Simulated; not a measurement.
**Ga_Mg in MgS (F-43m), charge 0**

How does the lattice of MgS (F-43m) respond to Ga_Mg at charge 0, and which states lie at the filling edge? The model is a cell of 54 host atoms with 1 Mg taken out and 1 Ga put in.

Main program and level: unnamed code; plane-wave PAW DFT, r2SCAN; relaxation and single points of a defect supercell.

## Step 1: The starting structure

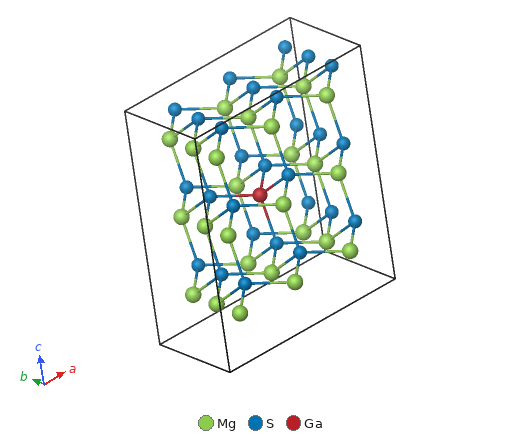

The cell as given, slightly off an axis (magnesium green, sulfur blue, gallium red).

The cell holds 54 atoms: 26 Mg, 27 S and 1 Ga. Its edges and angles: a = 12.014 Å, b = 12.014 Å, c = 12.014 Å, α = 60.0°, β = 60.0°, γ = 60.0°. It derives from MgS (space group F-43m). Nearest the centre at fractional (0.333, 0.667, 0.667): Ga35 at 0.00 Å, S34 at 2.45 Å, S30 at 2.45 Å, S18 at 2.45 Å, S36 at 2.45 Å, Mg29 at 4.00 Å, Mg13 at 4.00 Å, Mg25 at 4.00 Å.

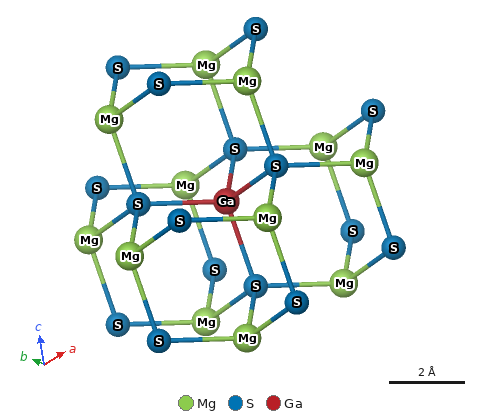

The atoms within 5 Å of the centre.

As a file:

```xyz
54
Lattice="0.0000 8.4952 8.4952 8.4952 0.0000 8.4952 8.4952 8.4952 0.0000" Properties=species:S:1:pos:R:3 pbc="T T T"
Mg    0.0000    0.0000    0.0000
S     1.4159    1.4159    1.4159
Mg    2.8317    2.8317    0.0000
S     4.2476    4.2476    1.4159
Mg    5.6634    5.6634    0.0000
S     7.0793    7.0793    1.4159
Mg    2.8317    0.0000    2.8317
S     4.2476    1.4159    4.2476
Mg    5.6634    2.8317    2.8317
S     7.0793    4.2476    4.2476
Mg    8.4952    5.6634    2.8317
S     9.9110    7.0793    4.2476
Mg    5.6634    0.0000    5.6634
S     7.0793    1.4159    7.0793
Mg    8.4952    2.8317    5.6634
S     9.9110    4.2476    7.0793
Mg   11.3269    5.6634    5.6634
S    12.7427    7.0793    7.0793
Mg    0.0000    2.8317    2.8317
S     1.4159    4.2476    4.2476
Mg    2.8317    5.6634    2.8317
S     4.2476    7.0793    4.2476
Mg    5.6634    8.4952    2.8317
S     7.0793    9.9110    4.2476
Mg    2.8317    2.8317    5.6634
S     4.2476    4.2476    7.0793
Mg    5.6634    5.6634    5.6634
S     7.0793    7.0793    7.0793
Mg    8.4952    8.4952    5.6634
S     9.9110    9.9110    7.0793
Mg    5.6634    2.8317    8.4952
S     7.0793    4.2476    9.9110
Mg    8.4952    5.6634    8.4952
S     9.9110    7.0793    9.9110
Ga   11.3269    8.4952    8.4952
S    12.7427    9.9110    9.9110
Mg    0.0000    5.6634    5.6634
S     1.4159    7.0793    7.0793
Mg    2.8317    8.4952    5.6634
S     4.2476    9.9110    7.0793
Mg    5.6634   11.3269    5.6634
S     7.0793   12.7427    7.0793
Mg    2.8317    5.6634    8.4952
S     4.2476    7.0793    9.9110
Mg    5.6634    8.4952    8.4952
S     7.0793    9.9110    9.9110
Mg    8.4952   11.3269    8.4952
S     9.9110   12.7427    9.9110
Mg    5.6634    5.6634   11.3269
S     7.0793    7.0793   12.7427
Mg    8.4952    8.4952   11.3269
S     9.9110    9.9110   12.7427
Mg   11.3269   11.3269   11.3269
S    12.7427   12.7427   12.7427
```

Screening for the image-charge correction: ε∞ = 4.14, ε0 = 6.73, computed on the host (DFPT, PBEsol, on the r2SCAN cell), and a cell off the functional's own equilibrium shifts the ionic part.

The cell's shortest repeat is 12.0 Å.

The run is spin-polarised, with the moment locked to 1 μB.

## Step 2: Geometry, r2SCAN

Random displacements of about 0.05 Å break the site symmetry at the start, so that the relaxation can reach a distorted minimum if there is one. Forces are taken at one point at (¼, ¼, ¼). The electron count is odd, so at least one spin is unpaired; this run locks the moment at 1 μB.

The input, q0_M1.relax/input.yaml:

```yaml
crystal:
  lattice:
    - [0.0, 2.83172021, 2.83172021]
    - [2.83172021, 0.0, 2.83172021]
    - [2.83172021, 2.83172021, 0.0]
  atoms:
    - { symbol: Mg, position: [0.0, 0.0, 0.0] }
    - { symbol: S, position: [0.25, 0.25, 0.25] }
  supercell: [3, 3, 3]
  defects: [{ substitution: { at: 34, symbol: Ga } }]
basis:
  ecutwfc: 500
  xc_grid: 2
hamiltonian:
  xc: r2scan
  pseudopotentials: { kind: paw, paw: { folder: soft_1 } }
kpoints:
  mp_grid: { grid: [1, 1, 1], shift: [0.25, 0.25, 0.25] }
magnetization:
  spin_polarized: true
  initial_magnetization: 1
  spin_locking: { lock_magnetization: hard }
scf:
  occupations: { method: fixed }
  max_iter: 100
output:
  forces: true
  charged_corrections: { epsilon: 4.14, static_epsilon: 6.73 }
relax:
  f_tol: 0.02
  max_steps: 80
  random_displacement: { amplitude: 0.05, seed: 6374 }
checkpoint:
  write: "../q0_M1.relax.run"
  compress: false
  write_wavefunctions: true
  write_every: 100000
```

Run with:

```
> dft run input.yaml --threads 4 --pin off --max-ram 15073MiB --backend cpu --events-out ev --progress --plain --runs-dir out
```

Numbers of over 12 decimals in the logs are rounded to 6 here.

Output:

```text
[... repeated set-up lines and file paths are left out, and long positions are rounded to six places ...]
Warning: This run holds its total moment fixed (magnetization.spin_locking.lock_magnetization: hard) and mixes its density by anderson or broyden (scf.mixing.algorithm, typed or taken by auto). [...]
Engine: dft, aarch64-unknown-linux-gnu
Pseudopotentials: kind: paw
Pseudopotential: Mg, paw, valence charge 10, recommended cutoff 500 eV (meta_gga), soft_1/Mg.paw
Pseudopotential: S, paw, valence charge 6, recommended cutoff 500 eV (meta_gga), soft_1/S.paw
Pseudopotential: Ga, paw, valence charge 13, recommended cutoff 500 eV (meta_gga), soft_1/Ga.paw
Functional definition: r2SCAN
  parameter k0 = 0.174
  parameter k1 = 0.065
  parameter a1 = 4.9479
  exchange = r2scan_x(k0 = k0, k1 = k1, a1 = a1)
  correlation = r2scan_c
Crystal: 54 atoms, lattice volume = 1226.153 Å³
Basis set: ecut = 500 eV, 30923 PW (Γ), exchange–correlation on 180×180×180 points (8 copies of the dense FFT grid, shifted against one another)
Bands: 272, of which v1, the nominal top of the filled ones, is band 218 counted from 1 (217 counted from 0)
Symmetry: 1 space group operations
k-points: 1
Non-local potential: Mg, projectors of the file, l = 0: 3, l = 1: 2, l = 2: 1
Non-local potential: S, projectors of the file, l = 0: 2, l = 1: 2, l = 2: 1
Non-local potential: Ga, projectors of the file, l = 0: 2, l = 1: 2, l = 2: 3, l = 3: 1
PAW form: soft (Blöchl's): semilocal exchange-correlation on the pseudo side does not see the compensation charge
PAW frozen core: Mg, regenerated for the run's functional (the file was generated under x = pbe(κ = 0.804, μ = 0.219515), c = pbe(β = 0.066725))
PAW frozen core: S, regenerated for the run's functional (the file was generated under x = pbe(κ = 0.804, μ = 0.219515), c = pbe(β = 0.066725))
PAW frozen core: Ga, regenerated for the run's functional (the file was generated under x = pbe(κ = 0.804, μ = 0.219515), c = pbe(β = 0.066725))
PAW one-centre angular grid: Mg, 302 points (default); XC on 224 Gauss nodes
PAW one-centre angular grid: S, 302 points (default); XC on 160 Gauss nodes
PAW one-centre angular grid: Ga, 590 points (default); XC on 160 Gauss nodes
Initial density: superposition of atomic densities (chi_scale 0.1, normalization cell, long waves kept (reshape's long-wave potential 0.16 eV rms))
Starting moments: Σ|m| = 1 μB on 54 of 54 sites
Initial wavefunctions: pseudopotential atomic-orbital guess
Functional: x = r2scan, c = r2scan; τ floored in thin density (d = 2e-4 eV/Å³)
SCF iter   1: F=—  HF=-78416.171198 eV  |F-HF|=—  |Δ(HF+E_count)|=         —  Δρ=2.19e-2 (↑1.95e-2 ↓2.19e-2)  dr2=2.06e1  dr2_τ=1.05e-1  dr2_m=3.49e-2  M=1.000 μB ∫|m|=1.032 μB  β_m=1.20  ethr=3.10e-3  ⟨swp⟩=5.0  Hψ=1578  notcnv=0  defer=100
preconditioner: auto → Resta (q_TF=auto, 2.296 Å⁻¹)  ε∞=3.1  [insulator: Δε(μ)=0.617 eV  Ē_g=10.989 eV  n_scr=258 (ndim 8)  ℏωp=15.9 eV  f_vac=0.000  ε∞_Penn≈3.1]
spin=Collinear: Resta preconditioning applied to the charge; magnetization (m = ρ↑ − ρ↓) channel mixes plain (no charge-response kernel on spin).
SCF iter   2: F=—  HF=-78416.047375 eV  |F-HF|=—  |Δ(HF+E_count)|=   1.24e-1  Δρ=1.44e-2 (↑1.44e-2 ↓1.43e-2)  dr2=9.65e0  dr2_τ=3.07e-2  dr2_m=1.13e-2  M=1.000 μB ∫|m|=1.155 μB  β_m=1.20  ethr=3.10e-3  ⟨swp⟩=3.0  Hψ=974  notcnv=0  defer=100  κ⁻¹=1.0e0(r=1)
SCF iter   3: F=—  HF=-78417.221658 eV  |F-HF|=—  |Δ(HF+E_count)|=    1.17e0  Δρ=5.31e-3 (↑4.81e-3 ↓5.31e-3)  dr2=1.31e0  dr2_τ=7.02e-3  dr2_m=1.53e-2  M=1.000 μB ∫|m|=1.341 μB  β_m=1.20  ethr=2.22e-3  ⟨swp⟩=3.5  Hψ=934  notcnv=0  defer=103  κ⁻¹=5.2e-2(r=2)
SCF iter   4: F=—  HF=-78417.837471 eV  |F-HF|=—  |Δ(HF+E_count)|=   6.16e-1  Δρ=2.56e-3 (↑2.31e-3 ↓2.56e-3)  dr2=2.41e-1  dr2_τ=1.33e-3  dr2_m=4.14e-3  M=1.000 μB ∫|m|=1.226 μB  β_m=1.20  ethr=3.01e-4  ⟨swp⟩=3.0  Hψ=782  notcnv=0  defer=105  κ⁻¹=1.5e-2(r=3)
SCF iter   5: F=—  HF=-78417.875760 eV  |F-HF|=—  |Δ(HF+E_count)|=   3.83e-2  Δρ=1.33e-3 (↑1.33e-3 ↓1.07e-3)  dr2=4.79e-2  dr2_τ=2.69e-4  dr2_m=2.46e-3  M=1.000 μB ∫|m|=1.198 μB  β_m=1.20  ethr=5.54e-5  ⟨swp⟩=3.0  Hψ=613  notcnv=0  defer=105  κ⁻¹=4.1e-3(r=4)
SCF iter   6: F=—  HF=-78417.892787 eV  |F-HF|=—  |Δ(HF+E_count)|=   1.70e-2  Δρ=4.60e-4 (↑4.23e-4 ↓4.60e-4)  dr2=8.96e-3  dr2_τ=5.99e-5  dr2_m=8.64e-5  M=1.000 μB ∫|m|=1.208 μB  β_m=1.20  ethr=1.10e-5  ⟨swp⟩=4.0  Hψ=918  notcnv=0  defer=105  κ⁻¹=1.2e-3(r=5)
SCF iter   7: F=—  HF=-78417.897673 eV  |F-HF|=—  |Δ(HF+E_count)|=   4.89e-3  Δρ=2.68e-4 (↑2.68e-4 ↓2.67e-4)  dr2=2.97e-3  dr2_τ=2.59e-5  dr2_m=3.09e-5  M=1.000 μB ∫|m|=1.214 μB  β_m=1.20  ethr=2.06e-6  ⟨swp⟩=2.0  Hψ=761  notcnv=0  defer=105  κ⁻¹=1.1e-4(r=6)
SCF iter   8: F=—  HF=-78417.900217 eV  |F-HF|=—  |Δ(HF+E_count)|=   2.54e-3  Δρ=9.33e-5 (↑9.33e-5 ↓9.29e-5)  dr2=3.55e-4  dr2_τ=2.97e-6  dr2_m=3.41e-6  M=1.000 μB ∫|m|=1.212 μB  β_m=1.20  ethr=6.83e-7  ⟨swp⟩=2.0  Hψ=670  notcnv=0  defer=105  κ⁻¹=1.2e-5(r=7)
SCF iter   9: F=—  HF=-78417.900428 eV  |F-HF|=—  |Δ(HF+E_count)|=   2.11e-4  Δρ=4.95e-5 (↑4.95e-5 ↓4.89e-5)  dr2=1.04e-4  dr2_τ=6.67e-7  dr2_m=1.42e-6  M=1.000 μB ∫|m|=1.211 μB  β_m=1.20  ethr=8.15e-8  ⟨swp⟩=2.0  Hψ=571  notcnv=0  defer=105  κ⁻¹=7.0e-6(r=8)
SCF iter  10: F=—  HF=-78417.900486 eV  |F-HF|=—  |Δ(HF+E_count)|=   5.88e-5  Δρ=1.63e-5 (↑1.63e-5 ↓1.54e-5)  dr2=9.79e-6  dr2_τ=9.01e-8  dr2_m=2.44e-7  M=1.000 μB ∫|m|=1.211 μB  β_m=1.20  ethr=2.30e-9  ⟨swp⟩=2.5  Hψ=1730  notcnv=0  κ⁻¹=1.1e-6(r=8)
SCF iter  11: F=—  HF=-78417.900493 eV  |F-HF|=—  |Δ(HF+E_count)|=   6.49e-6  Δρ=1.08e-5 (↑1.08e-5 ↓1.07e-5)  dr2=4.14e-6  dr2_τ=4.80e-8  dr2_m=5.78e-8  M=1.000 μB ∫|m|=1.211 μB  β_m=1.20  ethr=2.25e-9  ⟨swp⟩=4.0  Hψ=1297  notcnv=0  κ⁻¹=1.5e-6(r=8)
SCF iter  12: F=-78417.900499 eV  HF=-78417.900498 eV  |F-HF|=9.12e-8  |Δ(HF+E_count)|=   5.60e-6  Δρ=3.84e-6 (↑3.40e-6 ↓3.84e-6)  dr2=4.95e-7  dr2_τ=3.95e-9  dr2_m=2.79e-8  M=1.000 μB ∫|m|=1.211 μB  ethr=9.52e-10  ⟨swp⟩=4.0  Hψ=1215  notcnv=0
SCF 1 converged in 12 iterations: F = -78417.900499 eV  dr2 = 4.95e-7
  greatest PAW one-centre occupation: 1.000 electrons in one spin orbital (limit 2), on the Mg atom at site 52 (counted from 0), in its partial waves of l = 0
relax step   1: F+E_penalty+E_count = -78417.90049851 eV  Δ(F+E_penalty+E_count) = +0.000e0 eV  max|allowed force component| = 6.249e-1 eV/Å  Δτ_max = 0.0000 Å  (12 SCF iters, dr2 threshold 1.00e-5 eV, accepted)
[... the SCF cycles and remarks between the steps are left out from here to the last step ...]
relax step   2: F+E_penalty+E_count = -78418.32409483 eV  Δ(F+E_penalty+E_count) = -4.236e-1 eV  max|allowed force component| = 2.586e-1 eV/Å  Δτ_max = 0.0630 Å  (7 SCF iters, dr2 threshold 2.44e-5 eV, accepted)
relax step   3: F+E_penalty+E_count = -78418.40028157 eV  Δ(F+E_penalty+E_count) = -7.619e-2 eV  max|allowed force component| = 5.059e-2 eV/Å  Δτ_max = 0.0294 Å  (9 SCF iters, dr2 threshold 4.18e-6 eV, accepted)
SCF iter   1: F=—  HF=-78418.398933 eV  |F-HF|=—  |Δ(HF+E_count)|=         —  Δρ=2.93e-4 (↑2.26e-4 ↓2.93e-4)  dr2=1.72e-3  dr2_τ=1.48e-3  dr2_m=8.17e-5  M=1.000 μB ∫|m|=1.220 μB  β_m=1.20  ethr=6.43e-6  ⟨swp⟩=5.5  Hψ=992  notcnv=0  defer=105
SCF iter   2: F=—  HF=-78418.402259 eV  |F-HF|=—  |Δ(HF+E_count)|=   3.33e-3  Δρ=1.96e-4 (↑1.96e-4 ↓1.81e-4)  dr2=9.19e-4  dr2_τ=1.45e-5  dr2_m=5.16e-6  M=1.000 μB ∫|m|=1.220 μB  β_m=1.20  ethr=3.94e-7  ⟨swp⟩=3.5  Hψ=1179  notcnv=0  defer=105  κ⁻¹=1.0e0(r=1)
SCF iter   3: F=—  HF=-78418.402437 eV  |F-HF|=—  |Δ(HF+E_count)|=   1.78e-4  Δρ=1.23e-4 (↑1.15e-4 ↓1.23e-4)  dr2=3.77e-4  dr2_τ=5.55e-6  dr2_m=1.19e-6  M=1.000 μB ∫|m|=1.220 μB  β_m=1.20  ethr=2.11e-7  ⟨swp⟩=2.0  Hψ=527  notcnv=0  defer=100  κ⁻¹=7.6e-2(r=2)
SCF iter   4: F=—  HF=-78418.402615 eV  |F-HF|=—  |Δ(HF+E_count)|=   1.78e-4  Δρ=2.69e-5 (↑2.44e-5 ↓2.69e-5)  dr2=3.00e-5  dr2_τ=1.54e-7  dr2_m=1.26e-6  M=1.000 μB ∫|m|=1.220 μB  β_m=1.20  ethr=8.67e-8  ⟨swp⟩=2.0  Hψ=877  notcnv=0  defer=100  κ⁻¹=8.7e-3(r=3)
SCF iter   5: F=—  HF=-78418.403184 eV  |F-HF|=—  |Δ(HF+E_count)|=   5.70e-4  Δρ=1.54e-5 (↑1.54e-5 ↓1.46e-5)  dr2=1.38e-5  dr2_τ=3.89e-8  dr2_m=9.72e-8  M=1.000 μB ∫|m|=1.220 μB  β_m=1.20  ethr=6.89e-9  ⟨swp⟩=3.0  Hψ=717  notcnv=0  defer=100  κ⁻¹=2.2e-3(r=4)
SCF iter   6: F=—  HF=-78418.403188 eV  |F-HF|=—  |Δ(HF+E_count)|=   3.46e-6  Δρ=6.50e-6 (↑5.22e-6 ↓6.50e-6)  dr2=1.57e-6  dr2_τ=9.44e-9  dr2_m=1.01e-7  M=1.000 μB ∫|m|=1.220 μB  β_m=1.20  ethr=3.18e-9  ⟨swp⟩=3.0  Hψ=754  notcnv=0  defer=100  κ⁻¹=4.1e-4(r=5)
SCF iter   7: F=—  HF=-78418.403189 eV  |F-HF|=—  |Δ(HF+E_count)|=   1.30e-6  Δρ=3.39e-6 (↑3.39e-6 ↓3.23e-6)  dr2=5.33e-7  dr2_τ=3.80e-9  dr2_m=4.12e-9  M=1.000 μB ∫|m|=1.220 μB  β_m=1.20  ethr=3.61e-10  ⟨swp⟩=3.0  Hψ=754  notcnv=0  defer=100  κ⁻¹=6.2e-5(r=6)
SCF iter   8: F=—  HF=-78418.403189 eV  |F-HF|=—  |Δ(HF+E_count)|=   2.35e-7  Δρ=1.68e-6 (↑1.60e-6 ↓1.68e-6)  dr2=1.19e-7  dr2_τ=1.00e-9  dr2_m=1.73e-9  M=1.000 μB ∫|m|=1.220 μB  β_m=1.20  ethr=1.23e-10  ⟨swp⟩=3.0  Hψ=673  notcnv=0  defer=100  κ⁻¹=3.1e-5(r=7)
SCF iter   9: F=-78418.403189 eV  HF=-78418.403189 eV  |F-HF|=8.47e-9  |Δ(HF+E_count)|=   7.94e-8  Δρ=7.27e-7 (↑6.90e-7 ↓7.27e-7)  dr2=1.73e-8  dr2_τ=8.65e-11  dr2_m=3.46e-10  M=1.000 μB ∫|m|=1.220 μB  ethr=2.30e-11  ⟨swp⟩=4.0  Hψ=1453  notcnv=0
SCF 4 converged in 9 iterations: F = -78418.403189 eV  dr2 = 1.73e-8
relax step   4: F+E_penalty+E_count = -78418.40318944 eV  Δ(F+E_penalty+E_count) = -2.908e-3 eV  max|allowed force component| = 1.744e-2 eV/Å  Δτ_max = 0.0094 Å  (9 SCF iters, accepted)
NSCF: frozen V_eff on 1 k-points
the band table was solved once a step of the walk had ended and its energy, with any forces and stress, was formed, with the checks that follow a solve (2648 applications of the Hamiltonian). They found nothing against the state; [...]
iter 1 solved again at ethr=3.99e-12 eV; its pass at ethr=3.10e-3 eV (dr2=1.73e-8 eV) is discarded
SCF iter   1: F=—  HF=-78418.403189 eV  |F-HF|=—  |Δ(HF+E_count)|=         —  Δρ=7.27e-7 (↑6.89e-7 ↓7.27e-7)  dr2=1.73e-8  dr2_τ=8.66e-11  dr2_m=3.45e-10  M=1.000 μB ∫|m|=1.220 μB  β_m=1.20  ethr=3.99e-12  ⟨swp⟩=1.0  Hψ=1510  notcnv=0
SCF iter   2: F=-78418.403189 eV  HF=-78418.403189 eV  |F-HF|=6.23e-9  |Δ(HF+E_count)|=   4.95e-9  Δρ=5.19e-7 (↑5.19e-7 ↓4.99e-7)  dr2=9.38e-9  dr2_τ=3.87e-11  dr2_m=2.43e-11  M=1.000 μB ∫|m|=1.220 μB  ethr=3.98e-12  ⟨swp⟩=3.0  Hψ=1070  notcnv=0
SCF 5 converged in 2 iterations: F = -78418.403189 eV  dr2 = 9.38e-9
NSCF: frozen V_eff on 1 k-points
the band table was solved once a step of the walk had ended and its energy, with any forces and stress, was formed, with the checks that follow a solve (1800 applications of the Hamiltonian). They found nothing against the state; [...]
SCF converged after 2 iterations
Stability not checked: this state was not tested for a lower state beside it, because the mixer in use, unlike msr1, does not test its closes by its own steps (another_mixer; see scf.mixing.algorithm and scf.lower_state_search)
Magnetization: 1.0000 μB (218.0000 up, 217.0000 down)
Absolute magnetization: 1.1338 μB (∫|ρ↑−ρ↓|, with the PAW one-centre terms)
Spin contamination: 0.0024 ħ² per cell (⟨S²⟩ above its minimum at these occupations)
Per-site moments (μB) at R_I (Å): [(3.307722210890387e-5, 1.010890), (0.000217867, 1.011264), (3.563168213280745e-5, 1.011264), [... 51 left out ...]
Free energy (F): -78418.403189 eV
Harris-Foulkes:  -78418.403189 eV  (|F-HF|=6.23e-9)
Internal energy: -78418.403189 eV  (E = F + TS)
E sigma→0 (E₀):  -78418.403189 eV
Fermi energy:    5.906805 (↑ 5.906805, ↓ 2.845771) eV
--- Per-component energies (eV) ---
  E_band       = -10176.800953
  E_kinetic    = 4814.414495
  E_local      = -53427.319837  (includes V_loc(G=0)·N_el)
  E_nonlocal   = 5900.737138
  E_hartree    = 19008.074212
  E_xc         = -3004.426248
  E_vxc        = -3438.189294  (∫ρ·V_xc dr)
  E_paw        = -26588.954366  (= ΣΔE_a)
  E_vpaw       = -2221.726612  (= ΣTr[D̂ρ^β])
  E_aug_tail   = -0.000479  (compensation charges beyond the density's cutoff)
  E_vtau       = 179.135292  (kinetic-family band-sum trace: ∫τ·v_τ [+ j·A + Jᵃ·Aᵃ] dr)
  E_ewald      = -25116.629927
  E_core_change = -4.298176  (= ΣΔE_core)
  E_smearing   = -0.000000  (= −TS)
  E_closure    = -0.000000  (closes the sum)
  Σ components = -78418.403189   (vs F -78418.403189, Δ=0.00e0)
--- Forces (eV/Å), atoms counted from 1 ---
  atom   1  Mg     0.00282959     0.00164820    -0.00086826
  atom   2  S     -0.00055298     0.00160371    -0.00483892
  [... 10 atoms left out ...]
  atom  13  Mg    -0.00347226    -0.00133657     0.00468651
  [... 4 atoms left out ...]
  atom  18  S      0.00764910    -0.00811087    -0.00369282
  [... 4 atoms left out ...]
  atom  23  Mg    -0.00101231    -0.00100300    -0.00481492
  [... 1 atom left out ...]
  atom  25  Mg     0.00385436    -0.00293116     0.00333477
  [... 4 atoms left out ...]
  atom  30  S     -0.00576419     0.01239198    -0.00579137
  atom  31  Mg     0.00751359    -0.00310714    -0.00434108
  [... 2 atoms left out ...]
  atom  34  S      0.01440733     0.00800716    -0.01217948
  atom  35  Ga    -0.00554492    -0.00454666     0.01175003
  atom  36  S     -0.01680663    -0.00906415    -0.00959626
  [... 16 atoms left out ...]
  atom  53  Mg     0.00032215     0.00316302     0.00258506
  [... 1 atom left out ...]
  max |Σ_I F_I| component: 3.36e-2 eV/Å
--- Band table (eV) ---
  k-point 0 ↑: bands = ["-73.6885", "-73.6881", "-73.6856", "-73.6836", [... 264 left out ...] "11.0088", "11.0100", "11.1819", "11.2281"]
  k-point 0 ↓: bands = ["-73.6881", "-73.6878", "-73.6852", "-73.6834", [... 264 left out ...] "11.0338", "11.0349", "11.2187", "11.2529"]
--- Relaxed structure (4 steps of the walk, 4 accepted, 0 SCFs on fresh bases) ---
  F+E_penalty+E_count = -78418.40318944 eV   max|allowed force component| = 1.744e-2 eV/Å
  atoms:
    - { symbol: Mg, position: [-0.000849, 0.000206, 0.000707] }
    - { symbol: S, position: [0.082660, 0.083862, 0.083758] }
    [... 10 atoms left out ...]
    - { symbol: Mg, position: [-0.002317, 0.666898, 0.002276] }
    [... 4 atoms left out ...]
    - { symbol: S, position: [0.078496, 0.752159, 0.752726] }
    [... 4 atoms left out ...]
    - { symbol: Mg, position: [0.331851, 0.000806, 0.666585] }
    [... 1 atom left out ...]
    - { symbol: Mg, position: [0.332886, 0.331856, 0.002039] }
    [... 4 atoms left out ...]
    - { symbol: S, position: [0.417971, 0.413009, 0.752490] }
    - { symbol: Mg, position: [0.331936, 0.665699, 0.000941] }
    [... 2 atoms left out ...]
    - { symbol: S, position: [0.418698, 0.752545, 0.412083] }
    - { symbol: Ga, position: [0.331246, 0.665749, 0.665599] }
    - { symbol: S, position: [0.415041, 0.749910, 0.750191] }
    [... 16 atoms left out ...]
    - { symbol: Mg, position: [0.665860, 0.666218, 0.666733] }
    [... 1 atom left out ...]
```

It took 4.8 min on 4 threads of Arm Neoverse V2, shared host; peak memory 5 GiB.

(Part 1 of 2 ends here.)

[Logs are printed without paths, hosts, clocks, repeated set-up lines and the standing remarks that a program may print on its own settings, such as how far it seeks lower states.]

[Hosts, paths, dates, database ids (printed as entryN), source tags and the programs' standing remarks are cut or masked in the printed files.]

[A defect's name tells the site on which it was built; relaxed atoms can leave that site.]

[For some hosts the program warned that the k-mesh of the response run may be too coarse for force constants and the static dielectric constant; such warnings are not shown here.]
